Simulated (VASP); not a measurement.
# Electron bands of CuI, by element

CuI in the cubic space group F4̄3m; a = 6.032 Å. Computed with LDA and spin–orbit coupling in VASP (a plane-wave cutoff of 350 eV and 6 × 6 × 6 k-points). The size of the dots shows how much of each state lies on each element, as shares of the weight projected on atoms.

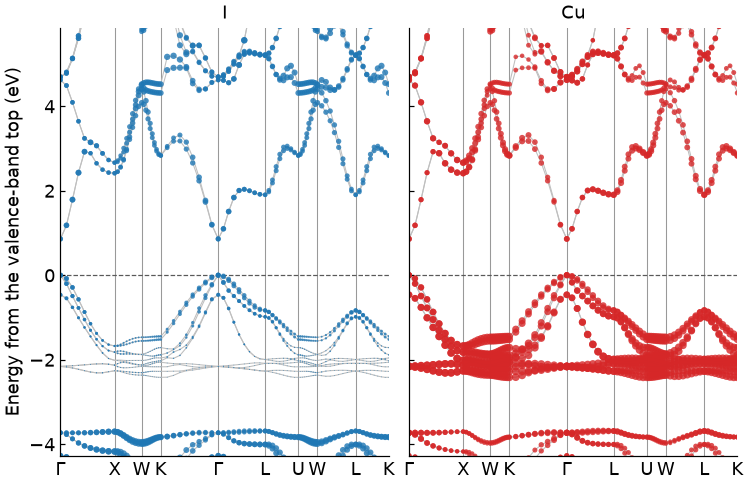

At the valence-band top, at Γ, 60 % of the weight lies on Cu and 40 % on I. At the conduction-band bottom, at Γ, 56 % of the weight lies on Cu and 44 % on I. Both band edges lie at Γ on this path. The smallest gap on the path, 0.86 eV, is a vertical one to within 0.01 eV. LDA as a rule gives too small a gap, so the measured one is probably larger.

Cost of the run (VASP, SCF and bands, LDA, spin-orbit, CuI, 2 atoms, k-mesh 6×6×6, cutoff 350 eV): 38 s of wall time on 4 MPI ranks of Intel Xeon 6975P-C (Granite Rapids), shared host.
